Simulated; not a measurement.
## Geometry relaxation, with input and output: CrCuSe2 (part 1 of 3)

CrCuSe2 (R3m, 4 atoms in the cell), computed with DFT PBE+U, scalar-relativistic, plane waves, PAW, Ueff = 3.7 eV on Cr d, spin-polarised.

The structure derives from an entry of the Crystallography Open Database.

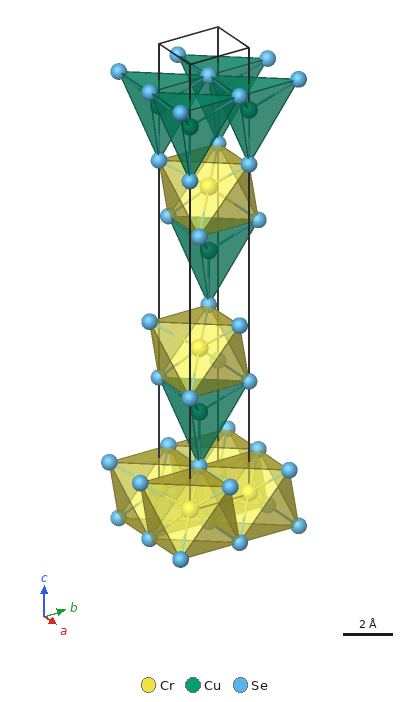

Fig. 1: The starting structure (polyhedral view of the cell 3 times as large as that of the calculation, set on its symmetry axes, seen slightly off an axis; polyhedra are completed across the faces of the cell).

Input file:
```yaml
crystal:
  lattice:
    - [1.8864438254, 1.0891388503, 6.3301863922]
    - [-1.8864438254, 1.0891388503, 6.3301863922]
    - [0.0, -2.178277701, 6.3301863921]
  atoms:
    - { symbol: Cr, position: [-0.0037965727, -0.0037965727, -0.0037965727], spin: 3.76 }
    - { symbol: Cu, position: [0.1394161981, 0.1394161981, 0.1394161981], spin: -0.16 }
    - { symbol: Se, position: [0.2611431458, 0.2611431458, 0.2611431458] }
    - { symbol: Se, position: [0.7472372289, 0.7472372289, 0.7472372289] }
basis:
  ecutwfc: 420
  ecutrho_ratio: 4
kpoints:
  mp_grid: { grid: [10, 10, 10] }
hamiltonian:
  xc: pbe
  hubbard:
    sites:
      - { species: Cr, l: d, u_eff: 3.7, starting_ns: start.occupation_matrices }
    ns_hold: { iters: 6 }
scf:
  occupations: { method: gaussian, width: 0.05 }
  lower_state_search: "off"
output:
  forces: true
  stress: true
  eigenvalues: true
  populations: true
magnetization:
  spin_polarized: true
relax:
  f_tol: 0.01
  max_steps: 40
  cell: { stress_tol: 0.1, fix: [volume] }
```

Launch command:
```bash
dft run input.yaml --threads 4 --pin off --max-ram 10240MiB --backend cpu --events-out ev --progress --plain --runs-dir out
```

What the program printed:
```
basis.fft_grid_basis auto: the FFT boxes are laid along the combinations [[1, 0, -1], [0, 1, -1], [0, 0, 1]] of the cell's own vectors, 3.773, 3.773 and 6.694 Å long. The dense box has 27×27×45 points. Along the cell's own vectors, as sized, it would have 45×45×45, 2.78 times as many. Of the 6 symmetry operations that the crystal satisfies within crystal.symmetry.tolerance (time reversal apart; of a slab, those that keep its plane) the dense box along the cell's own vectors carries 6, and the one as laid loses 4 of those. basis.fft_grid_basis: typed keeps the cell's own vectors: state it where this run's energies or levels are differenced outside the engine with another run's, or held beside a run that keeps those vectors.
Cr: projections on atomic orbitals take those of the free atom [Ne] 3s2 3p6 3d5 4s1, of charge +0.00 (hamiltonian.pseudopotentials.projection_atoms); the dataset's partial waves leave at most 7.0e-7 of an orbital's norm unspanned inside its sphere
Cu: projections on atomic orbitals take those of the free atom [Ne] 3s2 3p6 3d10 4s1, of charge +0.00 (hamiltonian.pseudopotentials.projection_atoms); the dataset's partial waves leave at most 2.0e-6 of an orbital's norm unspanned inside its sphere
Se: projections on atomic orbitals take those of the free atom [Ar] 3d10 4s2 4p4, of charge +0.00 (hamiltonian.pseudopotentials.projection_atoms); the dataset's partial waves leave at most 2.3e-6 of an orbital's norm unspanned inside its sphere
hamiltonian.hubbard.sites[].starting_ns: atoms 0 take their starting occupation matrices from start.occupation_matrices, whose run converged (SHA-256 )
Engine: dft, x86_64-unknown-linux-gnu
Pseudopotentials: kind: paw
Pseudopotential: Cr, paw, valence charge 14, recommended cutoff 420 eV (normal), Cr.paw
Pseudopotential: Cu, paw, valence charge 19, recommended cutoff 420 eV (normal), Cu.paw
Pseudopotential: Se, paw, valence charge 16, recommended cutoff 420 eV (normal), Se.paw
Functional definition: PBE
  parameter kappa = 0.804
  parameter beta = 0.06672455060314922
  exchange = pbe_x(kappa = kappa, mu = beta*pi^2/3)
  correlation = pbe_c(beta = beta)
Crystal: 4 atoms, lattice volume = 78.036 Å³
Basis set: ecut = 420 eV, 1527 PW (Γ), FFT grids on a1−a3, a2−a3, a3, exchange–correlation on 54×54×90 points (8 copies of the dense FFT grid, shifted against one another)
Bands: 42, of which v1, the nominal top of the filled ones, is band 33 counted from 1 (32 counted from 0)
Symmetry: 6 space group operations
Space group: R3m (ITA 160), of the structure as read, at distance tolerance 4.3e-5 Å
Magnetic group: BNS 160.65 (UNI 1295), of the structure as read, at distance tolerance 4.3e-5 Å
k-points: 116 of 1000 (time reversal used)
Non-local potential: Cr, projectors of the file, l = 0: 3, l = 1: 2, l = 2: 3, l = 3: 1
Non-local potential: Cu, projectors of the file, l = 0: 3, l = 1: 2, l = 2: 3, l = 3: 1
Non-local potential: Se, projectors of the file, l = 0: 2, l = 1: 2, l = 2: 3, l = 3: 1
PAW form: soft (Blöchl's): semilocal exchange-correlation on the pseudo side does not see the compensation charge
PAW one-centre angular grid: Cr, 590 points (default); XC on 64 Gauss nodes
PAW one-centre angular grid: Cu, 590 points (default); XC on 64 Gauss nodes
PAW one-centre angular grid: Se, 590 points (default); XC on 64 Gauss nodes
Initial density: superposition of atomic densities (chi_scale 0.1, normalization cell, long waves kept (reshape's long-wave potential 0.10 eV rms))
Starting moments: Σ|m| = 3.92 μB on 2 of 4 sites
Initial wavefunctions: pseudopotential atomic-orbital guess
Functional: x = pbe(κ = 0.804, μ = 0.2195149727645171), c = pbe(β = 0.06672455060314922)
SCF iter   1: F=—  HF=-20941.754470 eV  |F-HF|=—  |Δ(HF+E_count)|=         —  Δρ=9.34e-2 (↑9.34e-2 ↓6.17e-2)  dr2=2.48e1  dr2_m=3.29e-1  M=3.645 μB ∫|m|=4.755 μB  β_m=1.00  ethr=3.10e-3  ⟨swp⟩=5.5  Hψ=32719  notcnv=0  defer=37
preconditioner: auto → Kerker (q_TF=auto, 2.646 Å⁻¹)  [metal: Δε(μ)=0.004 eV  Ē_g=8.990 eV  σ=0.050 eV  W_gap=0.04  n_scr=28 (ndim 8)  ℏωp=22.6 eV  f_vac=0.046  D(μ)=2.48/eV (n_scr^D=22)]
spin=Collinear: Kerker preconditioning applied to the charge; magnetization (m = ρ↑ − ρ↓) channel mixes plain (no charge-response kernel on spin).
SCF iter   2: F=—  HF=-20941.249609 eV  |F-HF|=—  |Δ(HF+E_count)|=   5.05e-1  Δρ=6.63e-2 (↑6.63e-2 ↓2.41e-2)  dr2=2.92e0  dr2_m=5.93e-1  M=3.014 μB ∫|m|=4.382 μB  β_m=0.30  ethr=3.10e-3  ⟨swp⟩=3.1  Hψ=21484  notcnv=0  defer=786
SCF iter   3: F=—  HF=-20940.613423 eV  |F-HF|=—  |Δ(HF+E_count)|=   6.36e-1  Δρ=1.54e-2 (↑1.54e-2 ↓1.53e-2)  dr2=1.09e0  dr2_m=7.44e-2  M=3.132 μB ∫|m|=4.635 μB  β_m=0.30  ethr=3.10e-3  ⟨swp⟩=2.1  Hψ=20155  notcnv=0  defer=855
SCF iter   4: F=—  HF=-20940.536670 eV  |F-HF|=—  |Δ(HF+E_count)|=   7.68e-2  Δρ=1.42e-2 (↑1.13e-2 ↓1.42e-2)  dr2=4.35e-1  dr2_m=4.88e-2  M=3.091 μB ∫|m|=4.595 μB  β_m=0.30  ethr=1.68e-3  ⟨swp⟩=2.0  Hψ=13677  notcnv=0  defer=831
SCF iter   5: F=—  HF=-20940.542510 eV  |F-HF|=—  |Δ(HF+E_count)|=   5.84e-3  Δρ=2.30e-2 (↑2.30e-2 ↓7.61e-3)  dr2=4.07e-1  dr2_m=8.37e-2  M=3.020 μB ∫|m|=4.495 μB  β_m=0.30  ethr=6.70e-4  ⟨swp⟩=2.4  Hψ=17611  notcnv=0  defer=828
SCF iter   6: F=—  HF=-20940.509320 eV  |F-HF|=—  |Δ(HF+E_count)|=   3.32e-2  Δρ=6.21e-3 (↑6.21e-3 ↓4.78e-3)  dr2=2.47e-2  dr2_m=1.88e-2  M=3.049 μB ∫|m|=4.564 μB  β_m=0.30  ethr=6.27e-4  ⟨swp⟩=2.0  Hψ=14672  notcnv=0  defer=828
SCF iter   7: F=—  HF=-20940.511071 eV  |F-HF|=—  |Δ(HF+E_count)|=   1.75e-3  Δρ=4.60e-3 (↑3.23e-3 ↓4.60e-3)  dr2=2.60e-2  dr2_m=6.95e-3  M=3.068 μB ∫|m|=4.606 μB  β_m=0.30  ethr=3.81e-5  ⟨swp⟩=2.0  Hψ=17634  notcnv=0  defer=830
Mixer restart at iter 7: flushing history
SCF iter   8: F=—  HF=-20940.514461 eV  |F-HF|=—  |Δ(HF+E_count)|=         —  Δρ=3.73e-3 (↑1.96e-3 ↓3.73e-3)  dr2=8.80e-3  dr2_m=4.13e-3  M=3.059 μB ∫|m|=4.601 μB  β_m=0.30  ethr=3.81e-5  ⟨swp⟩=2.0  Hψ=9809  notcnv=0  defer=830
Mixer restart at iter 8: flushing history
spin-set hold released at iteration 8 (site moments contracting): the magnetisation degrees of freedom join the quasi-Newton model from the next iteration; the mixer history was flushed
SCF iter   9: F=—  HF=-20940.516423 eV  |F-HF|=—  |Δ(HF+E_count)|=   1.96e-3  Δρ=2.85e-3 (↑1.45e-3 ↓2.85e-3)  dr2=5.09e-3  dr2_m=2.34e-3  M=3.055 μB ∫|m|=4.603 μB  β_m=0.65  ethr=1.35e-5  ⟨swp⟩=1.5  Hψ=9489  notcnv=0  defer=830
SCF iter  10: F=—  HF=-20940.519315 eV  |F-HF|=—  |Δ(HF+E_count)|=   2.89e-3  Δρ=1.46e-3 (↑1.46e-3 ↓3.65e-4)  dr2=2.31e-3  dr2_m=3.45e-4  M=3.039 μB ∫|m|=4.596 μB  β_m=0.82  ethr=7.84e-6  ⟨swp⟩=2.0  Hψ=16074  notcnv=0  defer=830
SCF iter  11: F=—  HF=-20940.519567 eV  |F-HF|=—  |Δ(HF+E_count)|=   2.52e-4  Δρ=8.60e-4 (↑8.60e-4 ↓6.21e-4)  dr2=1.21e-3  dr2_m=2.01e-5  M=3.046 μB ∫|m|=4.604 μB  β_m=0.70  ethr=3.55e-6  ⟨swp⟩=2.0  Hψ=12450  notcnv=0  defer=830
SCF iter  12: F=—  HF=-20940.519456 eV  |F-HF|=—  |Δ(HF+E_count)|=   1.10e-4  Δρ=5.67e-4 (↑5.67e-4 ↓3.30e-4)  dr2=5.00e-4  dr2_m=1.49e-5  M=3.042 μB ∫|m|=4.596 μB  β_m=0.60  ethr=1.86e-6  ⟨swp⟩=2.0  Hψ=16168  notcnv=0  defer=830
SCF iter  13: F=—  HF=-20940.519429 eV  |F-HF|=—  |Δ(HF+E_count)|=   2.73e-5  Δρ=4.89e-4 (↑4.89e-4 ↓2.14e-4)  dr2=3.70e-4  dr2_m=2.41e-5  M=3.041 μB ∫|m|=4.594 μB  β_m=0.69  ethr=7.69e-7  ⟨swp⟩=1.5  Hψ=9877  notcnv=0  defer=827
SCF iter  14: F=—  HF=-20940.519408 eV  |F-HF|=—  |Δ(HF+E_count)|=   2.08e-5  Δρ=1.12e-4 (↑1.12e-4 ↓6.99e-5)  dr2=3.46e-5  dr2_m=1.07e-6  M=3.043 μB ∫|m|=4.595 μB  β_m=0.78  ethr=5.70e-7  ⟨swp⟩=1.0  Hψ=8923  notcnv=0  defer=827
SCF iter  15: F=—  HF=-20940.519397 eV  |F-HF|=—  |Δ(HF+E_count)|=   1.09e-5  Δρ=4.19e-5 (↑4.19e-5 ↓2.48e-5)  dr2=8.31e-6  dr2_m=1.46e-7  M=3.043 μB ∫|m|=4.595 μB  β_m=0.75  ethr=5.32e-8  ⟨swp⟩=2.4  Hψ=13819  notcnv=0  defer=827
SCF iter  16: F=—  HF=-20940.519397 eV  |F-HF|=—  |Δ(HF+E_count)|=   1.20e-7  Δρ=3.14e-5 (↑3.14e-5 ↓1.30e-5)  dr2=2.98e-6  dr2_m=1.43e-7  M=3.043 μB ∫|m|=4.594 μB  β_m=0.78  ethr=1.28e-8  ⟨swp⟩=2.0  Hψ=14684  notcnv=0  defer=827
SCF iter  17: F=—  HF=-20940.519397 eV  |F-HF|=—  |Δ(HF+E_count)|=   4.47e-8  Δρ=1.01e-5 (↑1.01e-5 ↓4.69e-6)  dr2=3.50e-7  dr2_m=1.98e-8  M=3.043 μB ∫|m|=4.594 μB  β_m=0.89  ethr=4.59e-9  ⟨swp⟩=2.1  Hψ=11743  notcnv=0  defer=827
SCF iter  18: F=-20940.519397 eV  HF=-20940.519397 eV  |F-HF|=9.76e-9  |Δ(HF+E_count)|=   5.51e-9  Δρ=3.31e-6 (↑3.31e-6 ↓1.98e-6)  dr2=2.07e-8  dr2_m=1.17e-9  M=3.043 μB ∫|m|=4.594 μB  ethr=1.54e-10  ⟨swp⟩=8.7  Hψ=43832  notcnv=0
SCF 1 converged in 18 iterations: F = -20940.519397 eV  dr2 = 2.07e-8
  greatest PAW one-centre occupation: 1.000 electrons in one spin orbital (limit 2), on the Cu atom at site 1 (counted from 0), in its partial waves of l = 0
relax step   1: F+E_penalty+E_count = -20940.51939737 eV  Δ(F+E_penalty+E_count) = +0.000e0 eV  max|allowed force component| = 2.900e-2 eV/Å  Δτ_max = 0.0000 Å  P = +2.907 GPa  Ω = 78.036 Å³  fix = [volume]  reactions: volume +2.907 GPa  (18 SCF iters, dr2 threshold 1.00e-7 eV, accepted)
Initial density: handed on by an earlier stage of this run
Starting moments: Σ|m| = 3.92 μB on 2 of 4 sites; this step starts from the density that it was given
Initial wavefunctions: those handed on with the density
iter 1 solved again at ethr=1.15e-7 eV; its pass at ethr=3.10e-3 eV (dr2=7.47e-5 eV) is discarded
SCF iter   1: F=—  HF=-20940.519734 eV  |F-HF|=—  |Δ(HF+E_count)|=         —  Δρ=3.23e-4 (↑3.23e-4 ↓2.95e-4)  dr2=7.32e-5  dr2_m=4.60e-5  M=3.041 μB ∫|m|=4.595 μB  β_m=0.30  ethr=1.15e-7  ⟨swp⟩=2.6  Hψ=43458  notcnv=0
preconditioner: auto → Kerker (q_TF=auto, 2.646 Å⁻¹)  [metal: Δε(μ)=0.002 eV  Ē_g=9.557 eV  σ=0.050 eV  W_gap=0.02  n_scr=28 (ndim 8)  ℏωp=22.6 eV  f_vac=0.079  D(μ)=1.17/eV (n_scr^D=2)]
spin=Collinear: Kerker preconditioning applied to the charge; magnetization (m = ρ↑ − ρ↓) channel mixes plain (no charge-response kernel on spin).
SCF iter   2: F=—  HF=-20940.519755 eV  |F-HF|=—  |Δ(HF+E_count)|=   2.07e-5  Δρ=2.30e-4 (↑2.30e-4 ↓1.97e-4)  dr2=3.87e-5  dr2_m=2.42e-5  M=3.041 μB ∫|m|=4.596 μB  β_m=0.49  ethr=1.13e-7  ⟨swp⟩=1.9  Hψ=10358  notcnv=0
SCF iter   3: F=—  HF=-20940.519776 eV  |F-HF|=—  |Δ(HF+E_count)|=   2.10e-5  Δρ=1.62e-4 (↑1.62e-4 ↓1.28e-4)  dr2=3.20e-5  dr2_m=5.90e-6  M=3.041 μB ∫|m|=4.595 μB  β_m=0.53  ethr=5.95e-8  ⟨swp⟩=2.0  Hψ=12072  notcnv=0
SCF iter   4: F=—  HF=-20940.519779 eV  |F-HF|=—  |Δ(HF+E_count)|=   3.05e-6  Δρ=2.58e-5 (↑2.58e-5 ↓1.82e-5)  dr2=2.30e-6  dr2_m=1.09e-7  M=3.041 μB ∫|m|=4.596 μB  β_m=0.65  ethr=4.92e-8  ⟨swp⟩=2.0  Hψ=12357  notcnv=0
SCF iter   5: F=—  HF=-20940.519779 eV  |F-HF|=—  |Δ(HF+E_count)|=   7.45e-9  Δρ=1.80e-5 (↑1.80e-5 ↓1.29e-5)  dr2=8.94e-7  dr2_m=2.37e-8  M=3.041 μB ∫|m|=4.596 μB  β_m=0.65  ethr=3.55e-9  ⟨swp⟩=2.2  Hψ=14579  notcnv=0
SCF iter   6: F=—  HF=-20940.519779 eV  |F-HF|=—  |Δ(HF+E_count)|=   1.05e-7  Δρ=8.16e-6 (↑8.16e-6 ↓4.22e-6)  dr2=1.69e-7  dr2_m=6.27e-9  M=3.041 μB ∫|m|=4.596 μB  β_m=0.58  ethr=1.38e-9  ⟨swp⟩=2.0  Hψ=11976  notcnv=0
SCF iter   7: F=—  HF=-20940.519779 eV  |F-HF|=—  |Δ(HF+E_count)|=   1.88e-8  Δρ=2.70e-6 (↑2.70e-6 ↓2.53e-6)  dr2=4.14e-8  dr2_m=1.02e-9  M=3.041 μB ∫|m|=4.596 μB  β_m=0.58  ethr=1.92e-10  ⟨swp⟩=3.8  Hψ=27351  notcnv=0
Mixer restart at iter 7: flushing history
SCF iter   8: F=—  HF=-20940.519779 eV  |F-HF|=—  |Δ(HF+E_count)|=         —  Δρ=2.97e-6 (↑2.97e-6 ↓2.44e-6)  dr2=4.11e-8  dr2_m=1.21e-9  M=3.041 μB ∫|m|=4.596 μB  β_m=0.58  ethr=6.37e-11  ⟨swp⟩=1.0  Hψ=9744  notcnv=0
SCF iter   9: F=—  HF=-20940.519784 eV  |F-HF|=—  |Δ(HF+E_count)|=   5.36e-6  Δρ=2.21e-5 (↑2.21e-5 ↓3.74e-6)  dr2=3.44e-7  dr2_m=9.31e-8  M=3.041 μB ∫|m|=4.595 μB  β_m=0.79  ethr=6.32e-11  ⟨swp⟩=3.0  Hψ=24950  notcnv=0
SCF iter  10: F=—  HF=-20940.519787 eV  |F-HF|=—  |Δ(HF+E_count)|=   3.04e-6  Δρ=4.82e-5 (↑4.82e-5 ↓2.40e-5)  dr2=3.06e-6  dr2_m=1.73e-7  M=3.041 μB ∫|m|=4.595 μB  β_m=0.64  ethr=6.32e-11  ⟨swp⟩=3.0  Hψ=19168  notcnv=0
SCF iter  11: F=—  HF=-20940.519787 eV  |F-HF|=—  |Δ(HF+E_count)|=   2.24e-7  Δρ=2.58e-5 (↑2.58e-5 ↓1.09e-5)  dr2=7.38e-7  dr2_m=7.49e-8  M=3.041 μB ∫|m|=4.595 μB  β_m=0.61  ethr=6.32e-11  ⟨swp⟩=3.0  Hψ=19087  notcnv=0
SCF iter  12: F=-20940.519787 eV  HF=-20940.519787 eV  |F-HF|=5.83e-8  |Δ(HF+E_count)|=   5.94e-8  Δρ=8.75e-6 (↑8.75e-6 ↓3.20e-6)  dr2=6.19e-8  dr2_m=1.40e-8  M=3.041 μB ∫|m|=4.595 μB  ethr=6.32e-11  ⟨swp⟩=2.0  Hψ=30682  notcnv=0
SCF 2 converged in 12 iterations: F = -20940.519787 eV  dr2 = 6.19e-8
relax step   2: F+E_penalty+E_count = -20940.51978680 eV  Δ(F+E_penalty+E_count) = -3.894e-4 eV  max|allowed force component| = 2.311e-2 eV/Å  Δτ_max = 0.0032 Å  P = +2.843 GPa  Ω = 78.036 Å³  energy of the carried Pulay correction = -9.720e-18 eV  fix = [volume]  reactions: volume +2.843 GPa  (12 SCF iters, dr2 threshold 1.25e-7 eV, accepted)
iter 1 solved again at ethr=2.43e-7 eV; its pass at ethr=3.10e-3 eV (dr2=1.58e-4 eV) is discarded
```

The PBE+U fixed-volume relaxation behind this (4 atoms in its input) took 1.9 min of wall time on 4 threads of Intel Xeon Platinum 8259CL (Skylake/Cascade Lake), with a peak memory of 1.1 GiB. The host was shared with other jobs. The program was a development build.
